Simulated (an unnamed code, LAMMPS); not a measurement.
**What do other settings change for liquid (Na,Li)Cl at 1000 K (140 atoms)?**

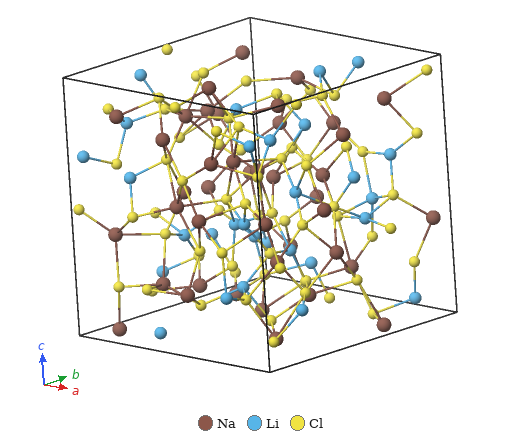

The cell (sodium brown, lithium blue, chlorine yellow). Bonds to atoms that aren't drawn are left out.

Density of this cell: 1.61 g/cm³. The cell holds 140 atoms: 41 Na, 29 Li and 70 Cl. Its edges and angles: a = 15.511 Å, b = 15.511 Å, c = 15.511 Å, α = 90.0°, β = 90.0°, γ = 90.0°. 140 atoms (41 Na, 29 Li, 70 Cl) placed at random at 1.61 g/cm³, melted at 1800 K for 10 ps at fixed volume with the Lennard-Jones and Coulomb ion parameters for SPC/E (Joung and Cheatham, J. Phys. Chem. B 112, 9020 (2008)), full charges. Snapshot at the end of a hold of 20 ps at 1000 K and fixed volume.

Geometry: as in the input.

Reference run: Kohn-Sham DFT, PBE, PAW (set soft_2), plane waves (unnamed code), cutoff 420 eV, Γ point, fixed occupations.

| Quantity | Value |
| --- | --- |
| r.m.s. force component | 0.2458 eV/Å |
| pressure | -1.43 GPa |
| gap (highest filled to lowest empty level) | 3.41 eV |
| SCF cycles | 7 |
| time | 35 s on 8 threads of Intel Xeon Platinum 8259CL at 2.50GHz (Skylake/Cascade Lake), shared host |

**Question.** The same geometry is run again with each of these changes. How far do the results move, and how long does each run take?
- support functions low
- k-mesh 2×2×2
- cutoff 300 eV
- dispersion D3(BJ)+ATM
- cutoff 250 eV
- support functions medium
- scf.occupations.method = "gaussian", scf.occupations.width = 0.3 and total_charge = 1

Differences are against the plane-wave reference (Kohn-Sham DFT, PBE, PAW (set soft_2), plane waves), whose r.m.s. force component is 0.246 eV/Å. Energies are set beside the reference only for runs with its functional, potentials and electron count. The program adds a Pulay correction for the finite basis to its stress, so pressure follows the cutoff otherwise than in a code without one. Times are for 8 threads of Intel Xeon Platinum 8259CL at 2.50GHz (Skylake/Cascade Lake), shared host. The reference's time includes ELF and grids, which some other runs skip.

```
                                                                                  run  Δ force, r.m.s. (meV/Å)  share of r.m.s. force (%)  Δ energy (meV/atom)  Δ pressure (GPa)  Δ gap (eV)  cycles     time  host memory (GiB)
                                                                            reference                        -                          -                    -                 -           -       7     35 s                5.5
                                                                support functions low                    0.275                      0.112               -0.320             0.002     -3.0e-4      17  2.1 min                5.0
                                                                         k-mesh 2×2×2                    0.218                     0.0885               -0.104           -0.0017     -0.0027       7  6.4 min                 14
                                                                        cutoff 300 eV                     1.17                      0.476                 19.8           -0.0108      2.0e-4       7     19 s                3.6
                                                                dispersion D3(BJ)+ATM                     6.27                       2.55                    -            -0.949           0       7     31 s                5.5
                                                                        cutoff 250 eV                     6.50                       2.65                  167           -0.0413     -0.0049       8     16 s                2.9
                                                             support functions medium                    0.266                      0.108               -0.320            0.0022     -3.0e-4      19  2.2 min                5.0
scf.occupations.method = "gaussian", scf.occupations.width = 0.3 and total_charge = 1                     29.0                       11.8                    -                 -           -      12     40 s                5.6
```

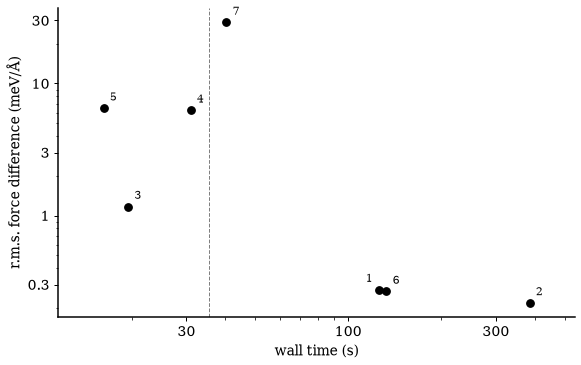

Force difference from the reference against wall time; the dashed line marks the reference's time. Points: 1 support functions low; 2 k-mesh 2×2×2; 3 cutoff 300 eV; 4 dispersion D3(BJ)+ATM; 5 cutoff 250 eV; 6 support functions medium; 7 scf.occupations.method = "gaussian", scf.occupations.width = 0.3 and total_charge = 1.

The change to dispersion D3(BJ)+ATM moves the forces by 6.3 meV/Å r.m.s. (2.6 %). Among numerical settings the force difference runs from 0.22 meV/Å (k-mesh 2×2×2) to 6.5 meV/Å (cutoff 250 eV). At 140 atoms the fastest of the runs at a preset level, support functions low, takes roughly 3.6 times the time of plane waves (whose run also made extra analyses, so the like-for-like ratio is larger), in 17 SCF cycles against 7. Differences between support functions and plane waves include what basis error the plane-wave run still has. 

[Logs are printed without paths, hosts, clocks, repeated set-up lines and the standing remarks that a program may print on its own settings, such as how far it seeks lower states.]

[Hosts, paths, dates, database ids (printed as entryN), source tags and the programs' standing remarks are cut or masked in the printed files.]
